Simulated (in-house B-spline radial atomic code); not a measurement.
**Po⁵⁺: binding energies from hole states**

How tightly is each shell of Po⁵⁺ bound, and how much do the other electrons relax when one leaves?

Method: Dirac-Hartree-Fock, average of configuration, Fermi nucleus, basis-set limit. Code: in-house B-spline radial atomic code version 1.

**1. Starting point**

| Item | Value |
| --- | --- |
| element | polonium (Z = 84) |
| charge | +5 |
| electrons | 79 |
| configuration | [Xe] 4f14 5d10 6s1 |
| Hamiltonian | Dirac-Coulomb |
| nucleus | Fermi, rms radius 5.563 fm |

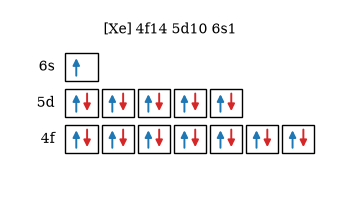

Occupation of the outer shells (arrows by Hund's rule).

The boxes draw the filling by Hund's rule, which heavy ions in jj coupling don't follow; these runs average over all states of the configuration.

The run's settings:

```ini
Z = 84
electrons = 79.0
configuration = [Xe] 4f14 5d10 6s1
hamiltonian = dirac
method = hf
spin_polarised = False
nucleus = fermi
rms_radius = 5.5628
mass_number = 209
atomic_mass = 208.982430361
speed_of_light = 137.035999084
```

This reference run was done before. Its total energy is -22225.696664 hartree, and its levels are (the highest eight at most):

```tsv
orbital	occupation	energy (eV)	<r> (bohr)
4f5/2	6	-259.24	0.4245
4f7/2	8	-253.07	0.4303
5s1/2	2	-251.43	0.8187
5p1/2	2	-201.14	0.8672
5p3/2	4	-173.17	0.9470
5d3/2	4	-98.648	1.119
5d5/2	6	-94.919	1.154
6s1/2	1	-69.417	1.866
```

**2. The 5s hole**

Settings: those of step 1 with these lines changed.

```diff
@@ -1,4 +1,4 @@
 Z = 84
-electrons = 79.0
-configuration = [Xe] 4f14 5d10 6s1
+electrons = 78.0
+configuration = 1s2 2s2 2p6 3s2 3p6 3d10 4s2 4p6 4d10 4f14 5s1 5p6 5d10 6s1
 hamiltonian = dirac
```

From the run's result record (rounded, not every field):

```text
{
  "status": "converged",
  "scf [iteration, energy, orbital gradient]": [
    [1, -22207.9368716, 1.16],
    [2, -22215.172003, 0.421],
    [3, -22216.4893213, 0.0833],
    [4, -22216.5625087, 0.0562],
    [5, -22216.5768552, 0.029],
    [6, -22216.5782562, 0.00861],
    [7, -22216.5785043, 0.0042],
    [8, -22216.5785979, 0.000796],
    [9, -22216.5785993, 0.000232],
    [10, -22216.5785993, 5.41e-05],
    [11, -22216.5785994, 7.58e-06],
    [12, -22216.5785994, 1.19e-06],
    [13, -22216.5785994, 3.82e-07]
  ],
  "energy [hartree]": {"total": -22216.5785994, "kinetic": 26056.0155279, "nuclear": -56168.1971352, "coulomb": 8289.34078691, "exact_exchange": -393.737778949},
  "breit [hartree]": {"gaunt": 30.18322, "retardation": -3.198849, "frequency_dependence": -0.6365756},
  "qed [hartree]": {"self_energy": 23.10788, "uehling": -5.061362, "wichmann_kroll": 0.2406703},
  "total_with_corrections [hartree]": -22171.9091006,
  "orbitals [hartree, bohr; first row names the columns]": [
    ["name", "occ", "eps", "<r>"],
    ["1s1/2", 2.0, -3447.8379, 0.015539],
    ["2s1/2", 2.0, -630.3809, 0.064645],
    ["2p1/2", 2.0, -604.97404, 0.052984],
    ["2p3/2", 4.0, -514.56626, 0.062114],
    ["3s1/2", 2.0, -157.96443, 0.16788],
    ["3p1/2", 2.0, -146.53957, 0.15869],
    ["3p3/2", 4.0, -125.97905, 0.17521],
    ["3d3/2", 4.0, -107.5178, 0.15222],
    ["3d5/2", 6.0, -103.21408, 0.15722],
    ["4s1/2", 2.0, -40.483534, 0.37007],
    ["4p1/2", 2.0, -35.475579, 0.37045],
    ["4p3/2", 4.0, -30.303347, 0.40342],
    ["4d3/2", 4.0, -22.139594, 0.40624],
    ["4d5/2", 6.0, -21.163616, 0.41692],
    ["4f5/2", 6.0, -10.472737, 0.42328],
    ["4f7/2", 8.0, -10.245529, 0.429],
    ["5s1/2", 1.0, -9.7012132, 0.78318],
    ["5p1/2", 2.0, -8.136653, 0.86004],
    ["5p3/2", 4.0, -7.0899281, 0.93776],
    ["5d3/2", 4.0, -4.3569862, 1.0901],
    ["5d5/2", 6.0, -4.2112582, 1.1219],
    ["6s1/2", 1.0, -3.5428374, 1.8103]
  ],
  "sum_r [bohr^k]": {"-1": 668.74, "1": 35.77062, "2": 30.76185},
  "energy_minus_base [hartree]": 9.11806487,
  "energy_minus_base_with_corrections [hartree]": 9.09383632
}
```

Wall time 1.5 s (1 thread, shared host).

energy_minus_base is the energy less that of the reference run.

**3. The 5p1/2 hole**

In configurations, a minus sign after the shell means j = l − 1/2 and a plus sign j = l + 1/2; the count of electrons follows.

Settings: those of step 2 with these lines changed.

```diff
@@ -2,3 +2,3 @@
 electrons = 78.0
-configuration = 1s2 2s2 2p6 3s2 3p6 3d10 4s2 4p6 4d10 4f14 5s1 5p6 5d10 6s1
+configuration = 1s2 2s2 2p6 3s2 3p6 3d10 4s2 4p6 4d10 4f14 5s2 5p-1 5p+4 5d10 6s1
 hamiltonian = dirac
```

From the record:

```text
{
  "status": "converged",
  "scf [iteration, energy, orbital gradient]": [
    [1, -22209.9628909, 1.17],
    [2, -22217.2429932, 0.289],
    [3, -22218.3211159, 0.0887],
    [4, -22218.3915997, 0.0312],
    [5, -22218.4015952, 0.00713],
    [6, -22218.4022169, 0.00178],
    [7, -22218.4022574, 8.27e-05],
    [8, -22218.4022576, 2.08e-05],
    [9, -22218.4022576, 1.25e-06],
    [10, -22218.4022576, 1.62e-07]
  ],
  "energy [hartree]": {"total": -22218.4022576, "kinetic": 26058.5452386, "nuclear": -56174.5329847, "coulomb": 8291.57979031, "exact_exchange": -393.994301785},
  "breit [hartree]": {"gaunt": 30.17473, "retardation": -3.197823, "frequency_dependence": -0.6367406},
  "qed [hartree]": {"self_energy": 23.12449, "uehling": -5.064861, "wichmann_kroll": 0.2408242},
  "total_with_corrections [hartree]": -22173.7270942,
  "orbitals [hartree, bohr; first row names the columns]": [
    ["name", "occ", "eps", "<r>"],
    ["1s1/2", 2.0, -3447.8205, 0.015539],
    ["2s1/2", 2.0, -630.35974, 0.064644],
    ["2p1/2", 2.0, -604.93374, 0.052985],
    ["2p3/2", 4.0, -514.53895, 0.062114],
    ["3s1/2", 2.0, -157.94282, 0.16786],
    ["3p1/2", 2.0, -146.49322, 0.15871],
    ["3p3/2", 4.0, -125.94803, 0.17521],
    ["3d3/2", 4.0, -107.48033, 0.15222],
    ["3d5/2", 6.0, -103.18087, 0.15722],
    ["4s1/2", 2.0, -40.472748, 0.36965],
    ["4p1/2", 2.0, -35.418397, 0.37094],
    ["4p3/2", 4.0, -30.27709, 0.40355],
    ["4d3/2", 4.0, -22.098181, 0.40619],
    ["4d5/2", 6.0, -21.134548, 0.41709],
    ["4f5/2", 6.0, -10.434687, 0.42324],
    ["4f7/2", 8.0, -10.215026, 0.42934],
    ["5s1/2", 2.0, -9.9850866, 0.81341],
    ["5p1/2", 1.0, -8.2429764, 0.85833],
    ["5p3/2", 4.0, -7.1370186, 0.93609],
    ["5d3/2", 4.0, -4.2941695, 1.0972],
    ["5d5/2", 6.0, -4.2185665, 1.1212],
    ["6s1/2", 1.0, -3.0939778, 1.7866]
  ],
  "sum_r [bohr^k]": {"-1": 668.8154, "1": 35.74972, "2": 30.73928},
  "energy_minus_base [hartree]": 7.29440663,
  "energy_minus_base_with_corrections [hartree]": 7.27584266
}
```

Wall time 1.2 s (1 thread, shared host).

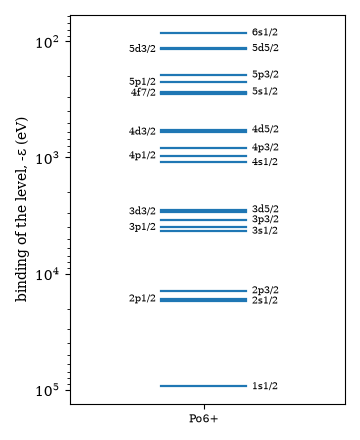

Orbital energies of this run on a logarithmic scale.

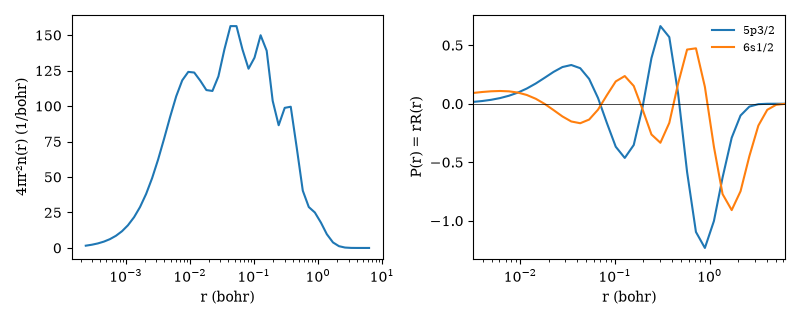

Radial density (left) and the radial functions of 5p3/2, 6s1/2 (right).

On the record's full grid the radial density has clear maxima near r = 0.0095, 0.043, 0.13, 0.38 bohr.

X-ray form factor of the spherical density:

```tsv
sinθ/λ (1/Å)	f (electrons)
0	78.000
0.1	75.825
0.2	70.235
0.3	63.192
0.4	56.298
0.6	45.270
0.8	37.467
1	31.402
1.4	22.431
1.8	17.261
2.5	13.067
4	7.315
6	4.569
```

**4. The 5p3/2 hole**

The run's settings:

```ini
Z = 84
electrons = 78.0
configuration = 1s2 2s2 2p6 3s2 3p6 3d10 4s2 4p6 4d10 4f14 5s2 5p-2 5p+3 5d10 6s1
hamiltonian = dirac
method = hf
spin_polarised = False
nucleus = fermi
rms_radius = 5.5628
mass_number = 209
atomic_mass = 208.982430361
speed_of_light = 137.035999084
```

From the record:

```text
{
  "status": "converged",
  "scf [iteration, energy, orbital gradient]": [
    [1, -22211.3004206, 1.16],
    [2, -22218.3254811, 0.28],
    [3, -22219.3343524, 0.0859],
    [4, -22219.401089, 0.0303],
    [5, -22219.4107308, 0.00687],
    [6, -22219.4113153, 0.00161],
    [7, -22219.4113517, 8.62e-05],
    [8, -22219.411352, 2.56e-05],
    [9, -22219.411352, 1.35e-06],
    [10, -22219.411352, 5.73e-08]
  ],
  "energy [hartree]": {"total": -22219.411352, "kinetic": 26062.2825407, "nuclear": -56182.8438136, "coulomb": 8295.23575072, "exact_exchange": -394.085829766},
  "breit [hartree]": {"gaunt": 30.18493, "retardation": -3.197888, "frequency_dependence": -0.6349632},
  "qed [hartree]": {"self_energy": 23.12414, "uehling": -5.065319, "wichmann_kroll": 0.2408492},
  "total_with_corrections [hartree]": -22174.7250723,
  "orbitals [hartree, bohr; first row names the columns]": [
    ["name", "occ", "eps", "<r>"],
    ["1s1/2", 2.0, -3447.7371, 0.015539],
    ["2s1/2", 2.0, -630.29868, 0.064644],
    ["2p1/2", 2.0, -604.88501, 0.052984],
    ["2p3/2", 4.0, -514.47206, 0.062115],
    ["3s1/2", 2.0, -157.88685, 0.16787],
    ["3p1/2", 2.0, -146.4532, 0.15869],
    ["3p3/2", 4.0, -125.88596, 0.17522],
    ["3d3/2", 4.0, -107.42869, 0.15222],
    ["3d5/2", 6.0, -103.12302, 0.15722],
    ["4s1/2", 2.0, -40.417691, 0.36972],
    ["4p1/2", 2.0, -35.394773, 0.37052],
    ["4p3/2", 4.0, -30.211702, 0.40409],
    ["4d3/2", 4.0, -22.057307, 0.40647],
    ["4d5/2", 6.0, -21.077399, 0.41714],
    ["4f5/2", 6.0, -10.390752, 0.4238],
    ["4f7/2", 8.0, -10.161082, 0.42942],
    ["5s1/2", 2.0, -9.9654838, 0.81335],
    ["5p1/2", 2.0, -8.1633515, 0.86008],
    ["5p3/2", 3.0, -7.1302911, 0.93658],
    ["5d3/2", 4.0, -4.340205, 1.0927],
    ["5d5/2", 6.0, -4.1596119, 1.1283],
    ["6s1/2", 1.0, -3.0893166, 1.7896]
  ],
  "sum_r [bohr^k]": {"-1": 668.9144, "1": 35.71137, "2": 30.67919},
  "energy_minus_base [hartree]": 6.28531226,
  "energy_minus_base_with_corrections [hartree]": 6.27786463
}
```

Wall time 1.3 s (1 thread, shared host).

**5. The 5d3/2 hole**

The run's settings:

```ini
Z = 84
electrons = 78.0
configuration = 1s2 2s2 2p6 3s2 3p6 3d10 4s2 4p6 4d10 4f14 5s2 5p6 5d-3 5d+6 6s1
hamiltonian = dirac
method = hf
spin_polarised = False
nucleus = fermi
rms_radius = 5.5628
mass_number = 209
atomic_mass = 208.982430361
speed_of_light = 137.035999084
```

From the record:

```text
{
  "status": "converged",
  "scf [iteration, energy, orbital gradient]": [
    [1, -22214.716642, 1.16],
    [2, -22221.2115149, 0.259],
    [3, -22222.0609441, 0.081],
    [4, -22222.1189271, 0.0291],
    [5, -22222.127543, 0.00621],
    [6, -22222.1280476, 0.00145],
    [7, -22222.1280786, 9.3e-05],
    [8, -22222.1280789, 2.83e-05],
    [9, -22222.1280789, 1.32e-06],
    [10, -22222.1280789, 1.32e-07]
  ],
  "energy [hartree]": {"total": -22222.1280789, "kinetic": 26065.1496309, "nuclear": -56194.645384, "coulomb": 8302.00547296, "exact_exchange": -394.637798796},
  "breit [hartree]": {"gaunt": 30.19279, "retardation": -3.199728, "frequency_dependence": -0.6363141},
  "qed [hartree]": {"self_energy": 23.12606, "uehling": -5.065258, "wichmann_kroll": 0.2408475},
  "total_with_corrections [hartree]": -22177.4351589,
  "orbitals [hartree, bohr; first row names the columns]": [
    ["name", "occ", "eps", "<r>"],
    ["1s1/2", 2.0, -3447.6056, 0.015539],
    ["2s1/2", 2.0, -630.19587, 0.064645],
    ["2p1/2", 2.0, -604.77091, 0.052985],
    ["2p3/2", 4.0, -514.37368, 0.062115],
    ["3s1/2", 2.0, -157.79267, 0.16787],
    ["3p1/2", 2.0, -146.35467, 0.15869],
    ["3p3/2", 4.0, -125.79603, 0.17521],
    ["3d3/2", 4.0, -107.32552, 0.15223],
    ["3d5/2", 6.0, -103.02933, 0.15722],
    ["4s1/2", 2.0, -40.330185, 0.3697],
    ["4p1/2", 2.0, -35.29443, 0.3706],
    ["4p3/2", 4.0, -30.132522, 0.4037],
    ["4d3/2", 4.0, -21.950107, 0.40704],
    ["4d5/2", 6.0, -20.990119, 0.41732],
    ["4f5/2", 6.0, -10.292897, 0.42387],
    ["4f7/2", 8.0, -10.072408, 0.42996],
    ["5s1/2", 2.0, -9.9645804, 0.81492],
    ["5p1/2", 2.0, -8.0567835, 0.86077],
    ["5p3/2", 4.0, -7.0736649, 0.93923],
    ["5d3/2", 3.0, -4.2997599, 1.097],
    ["5d5/2", 6.0, -4.1655679, 1.1291],
    ["6s1/2", 1.0, -3.0769497, 1.7951]
  ],
  "sum_r [bohr^k]": {"-1": 669.0549, "1": 35.60058, "2": 30.41474},
  "energy_minus_base [hartree]": 3.5685853,
  "energy_minus_base_with_corrections [hartree]": 3.56777801
}
```

Wall time 1.3 s (1 thread, shared host).

**6. The 5d5/2 hole**

The run's settings:

```ini
Z = 84
electrons = 78.0
configuration = 1s2 2s2 2p6 3s2 3p6 3d10 4s2 4p6 4d10 4f14 5s2 5p6 5d-4 5d+5 6s1
hamiltonian = dirac
method = hf
spin_polarised = False
nucleus = fermi
rms_radius = 5.5628
mass_number = 209
atomic_mass = 208.982430361
speed_of_light = 137.035999084
```

From the record:

```text
{
  "status": "converged",
  "scf [iteration, energy, orbital gradient]": [
    [1, -22214.8991275, 1.16],
    [2, -22221.3489578, 0.258],
    [3, -22222.1933984, 0.0807],
    [4, -22222.2508025, 0.029],
    [5, -22222.2593033, 0.00619],
    [6, -22222.2597993, 0.00141],
    [7, -22222.2598294, 9.37e-05],
    [8, -22222.2598296, 2.27e-05],
    [9, -22222.2598296, 1.48e-06],
    [10, -22222.2598296, 2.07e-07]
  ],
  "energy [hartree]": {"total": -22222.2598296, "kinetic": 26065.5338704, "nuclear": -56196.1859664, "coulomb": 8303.05779416, "exact_exchange": -394.665527777},
  "breit [hartree]": {"gaunt": 30.19497, "retardation": -3.19972, "frequency_dependence": -0.636216},
  "qed [hartree]": {"self_energy": 23.12565, "uehling": -5.065242, "wichmann_kroll": 0.2408468},
  "total_with_corrections [hartree]": -22177.5650093,
  "orbitals [hartree, bohr; first row names the columns]": [
    ["name", "occ", "eps", "<r>"],
    ["1s1/2", 2.0, -3447.5868, 0.015539],
    ["2s1/2", 2.0, -630.17863, 0.064645],
    ["2p1/2", 2.0, -604.75953, 0.052985],
    ["2p3/2", 4.0, -514.35249, 0.062115],
    ["3s1/2", 2.0, -157.77771, 0.16787],
    ["3p1/2", 2.0, -146.34131, 0.15869],
    ["3p3/2", 4.0, -125.7801, 0.17521],
    ["3d3/2", 4.0, -107.3179, 0.15222],
    ["3d5/2", 6.0, -103.00956, 0.15723],
    ["4s1/2", 2.0, -40.315586, 0.3697],
    ["4p1/2", 2.0, -35.287593, 0.37055],
    ["4p3/2", 4.0, -30.115235, 0.40372],
    ["4d3/2", 4.0, -21.950488, 0.40659],
    ["4d5/2", 6.0, -20.966452, 0.41776],
    ["4f5/2", 6.0, -10.284775, 0.42419],
    ["4f7/2", 8.0, -10.054251, 0.42979],
    ["5s1/2", 2.0, -9.9552119, 0.81511],
    ["5p1/2", 2.0, -8.1137592, 0.86231],
    ["5p3/2", 4.0, -7.0309311, 0.93918],
    ["5d3/2", 4.0, -4.3017567, 1.0979],
    ["5d5/2", 5.0, -4.1533729, 1.1299],
    ["6s1/2", 1.0, -3.0741486, 1.7964]
  ],
  "sum_r [bohr^k]": {"-1": 669.0732, "1": 35.582, "2": 30.36827},
  "energy_minus_base [hartree]": 3.43683462,
  "energy_minus_base_with_corrections [hartree]": 3.43792762
}
```

It took 1.3 s on 1 thread, shared host.

**7. The 6s hole**

Settings: those of step 6 with these lines changed.

```diff
@@ -2,3 +2,3 @@
 electrons = 78.0
-configuration = 1s2 2s2 2p6 3s2 3p6 3d10 4s2 4p6 4d10 4f14 5s2 5p6 5d-4 5d+5 6s1
+configuration = 1s2 2s2 2p6 3s2 3p6 3d10 4s2 4p6 4d10 4f14 5s2 5p6 5d10
 hamiltonian = dirac
```

From the record:

```text
{
  "status": "converged",
  "scf [iteration, energy, orbital gradient]": [
    [1, -22215.8317201, 1.16],
    [2, -22222.2780184, 0.236],
    [3, -22223.0918866, 0.0796],
    [4, -22223.1457509, 0.0308],
    [5, -22223.1538149, 0.00532],
    [6, -22223.1542514, 0.00145],
    [7, -22223.1542829, 9.64e-05],
    [8, -22223.154283, 2.63e-05],
    [9, -22223.154283, 1.79e-06],
    [10, -22223.154283, 6.41e-08]
  ],
  "energy [hartree]": {"total": -22223.154283, "kinetic": 26065.3714889, "nuclear": -56212.7435265, "coulomb": 8319.9934159, "exact_exchange": -395.775661326},
  "breit [hartree]": {"gaunt": 30.19261, "retardation": -3.19969, "frequency_dependence": -0.6362618},
  "qed [hartree]": {"self_energy": 23.12138, "uehling": -5.064306, "wichmann_kroll": 0.2408039},
  "total_with_corrections [hartree]": -22178.4652196,
  "orbitals [hartree, bohr; first row names the columns]": [
    ["name", "occ", "eps", "<r>"],
    ["1s1/2", 2.0, -3447.3687, 0.015539],
    ["2s1/2", 2.0, -629.94811, 0.064645],
    ["2p1/2", 2.0, -604.52962, 0.052985],
    ["2p3/2", 4.0, -514.12576, 0.062115],
    ["3s1/2", 2.0, -157.55131, 0.16787],
    ["3p1/2", 2.0, -146.11621, 0.1587],
    ["3p3/2", 4.0, -125.55693, 0.17522],
    ["3d3/2", 4.0, -107.09146, 0.15223],
    ["3d5/2", 6.0, -102.78813, 0.15723],
    ["4s1/2", 2.0, -40.094414, 0.36976],
    ["4p1/2", 2.0, -35.067998, 0.37058],
    ["4p3/2", 4.0, -29.899948, 0.40373],
    ["4d3/2", 4.0, -21.731904, 0.40665],
    ["4d5/2", 6.0, -20.757447, 0.41741],
    ["4f5/2", 6.0, -10.068321, 0.42442],
    ["4f7/2", 8.0, -9.8418222, 0.43023],
    ["5s1/2", 2.0, -9.7639872, 0.81867],
    ["5p1/2", 2.0, -7.9231116, 0.86574],
    ["5p3/2", 4.0, -6.8919803, 0.94387],
    ["5d3/2", 4.0, -4.1435449, 1.1098],
    ["5d5/2", 6.0, -4.0042648, 1.1431]
  ],
  "sum_r [bohr^k]": {"-1": 669.2703, "1": 35.07818, "2": 28.64517},
  "energy_minus_base [hartree]": 2.54238119,
  "energy_minus_base_with_corrections [hartree]": 2.53771726
}
```

Wall time 1.2 s (1 thread, shared host).

**8. What the holes cost**

| hole | ΔSCF (eV) | with Breit, QED, recoil (eV) | −ε of the parent (eV) | −ε less ΔSCF (eV) |
| --- | --- | --- | --- | --- |
| 5s | 248.12 | 247.46 | 251.43 | 3.31 |
| 5p1/2 | 198.49 | 197.99 | 201.14 | 2.65 |
| 5p3/2 | 171.03 | 170.83 | 173.17 | 2.14 |
| 5d3/2 | 97.106 | 97.084 | 98.648 | 1.54 |
| 5d5/2 | 93.521 | 93.551 | 94.919 | 1.40 |
| 6s | 69.182 | 69.055 | 69.417 | 0.24 |

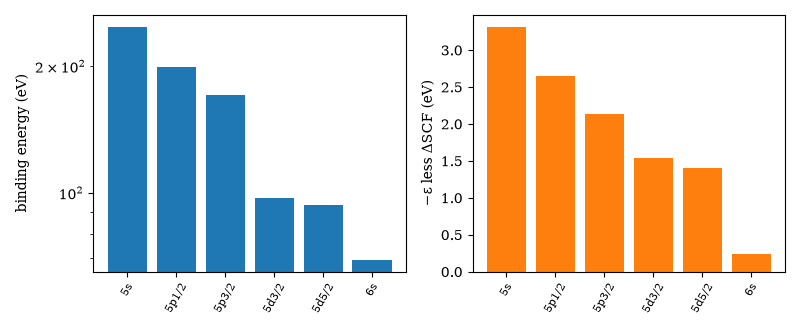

Binding energies (left) and their distance from the parent's orbital energies (right).

**Reading.** Every ΔSCF value lies below −ε, since the other electrons relax into the hole: by 3.3 eV for 5s and 0.24 eV for 6s. Two partly filled shells share a symmetry and can mix in the average, which may lower the energy, in these hole states: 5s. Values are for the free ion, measured from the vacuum level.
